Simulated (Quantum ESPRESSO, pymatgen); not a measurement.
# Which functional gets the lattice constants of Sn right?

Sn, tetragonal, space group I4₁/amd (No. 141), a = 5.832 Å and c = 3.182 Å, as measured (doi:10.1039/c6dt01074a). The cell and the atoms were relaxed at zero pressure with six functionals in Quantum ESPRESSO.

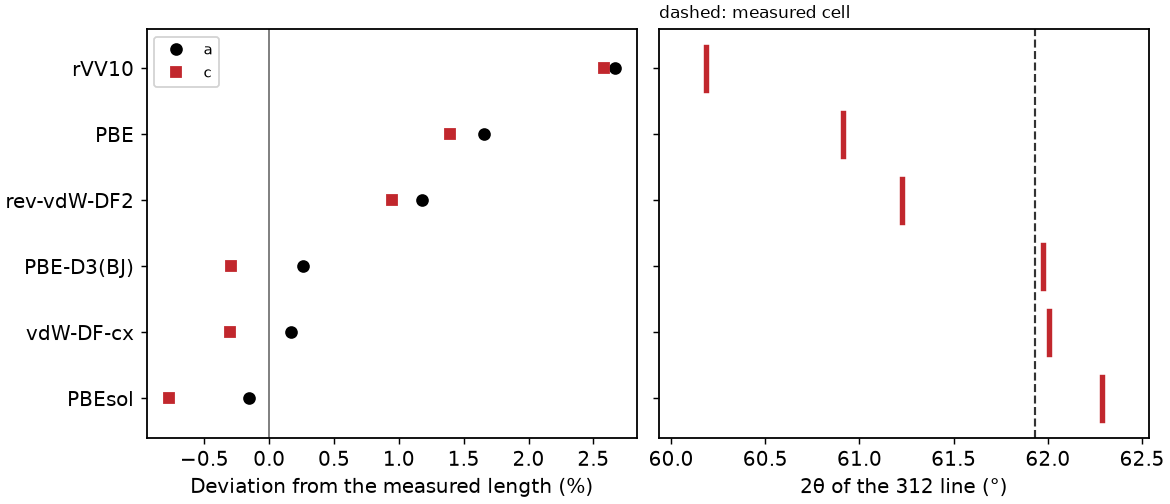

vdW-DF-cx comes closest to the measured volume (0.0 %); PBEsol gives the smallest cell (−1.1 %) and rVV10 the largest (+8.1 %). The dispersion correction in PBE-D3(BJ) makes the cell's volume 4.3 % smaller than with PBE alone. In a powder pattern that matters: with X-rays of 1.2398 Å the (312) line stands at 61.93° for the measured cell and between 60.19° and 62.29° for the computed ones. The computed cells leave out thermal expansion and zero-point motion, which usually make a real cell slightly larger; it was measured at 298 K.

| functional | a (Å) | c (Å) | volume (%) |
| --- | --- | --- | --- |
| measured | 5.832 | 3.182 |  |
| PBEsol | 5.823 | 3.158 | −1.1 |
| vdW-DF-cx | 5.842 | 3.173 | +0.0 |
| PBE-D3(BJ) | 5.848 | 3.173 | +0.2 |
| rev-vdW-DF2 | 5.901 | 3.212 | +3.3 |
| PBE | 5.929 | 3.227 | +4.8 |
| rVV10 | 5.988 | 3.264 | +8.1 |

Measured cost of the runs behind these results (Sn), on shared hosts:

| program | run | level | atoms | k-mesh | cutoff | hardware | wall time |
| --- | --- | --- | --- | --- | --- | --- | --- |
| pymatgen | X-ray powder pattern | – | – | – | – | 4 threads of Arm Neoverse V2 | 1.8 s |
| Quantum ESPRESSO's pw.x | cell relaxation | PBE | 2 | 12×12×12 | 544.2 eV | 4 MPI ranks of Arm Neoverse V1 | 2.5 min |
| Quantum ESPRESSO's pw.x | cell relaxation | PBEsol | 2 | 12×12×12 | 544.2 eV | 4 MPI ranks of Arm Neoverse V1 | 3.1 min |
| Quantum ESPRESSO's pw.x | cell relaxation | PBE-D3(BJ) | 2 | 12×12×12 | 544.2 eV | 4 MPI ranks of Arm Neoverse V1 | 3.5 min |
| Quantum ESPRESSO's pw.x | cell relaxation | vdW-DF-cx | 2 | 12×12×12 | 544.2 eV | 4 MPI ranks of Arm Neoverse V1 | 3.4 min |
| Quantum ESPRESSO's pw.x | cell relaxation | rVV10 | 2 | 12×12×12 | 544.2 eV | 4 MPI ranks of Arm Neoverse V1 | 4.3 min |
| Quantum ESPRESSO's pw.x | cell relaxation | rev-vdW-DF2 | 2 | 12×12×12 | 544.2 eV | 4 MPI ranks of Arm Neoverse V1 | 2.9 min |

[This study's Quantum ESPRESSO runs used version 7.5.]
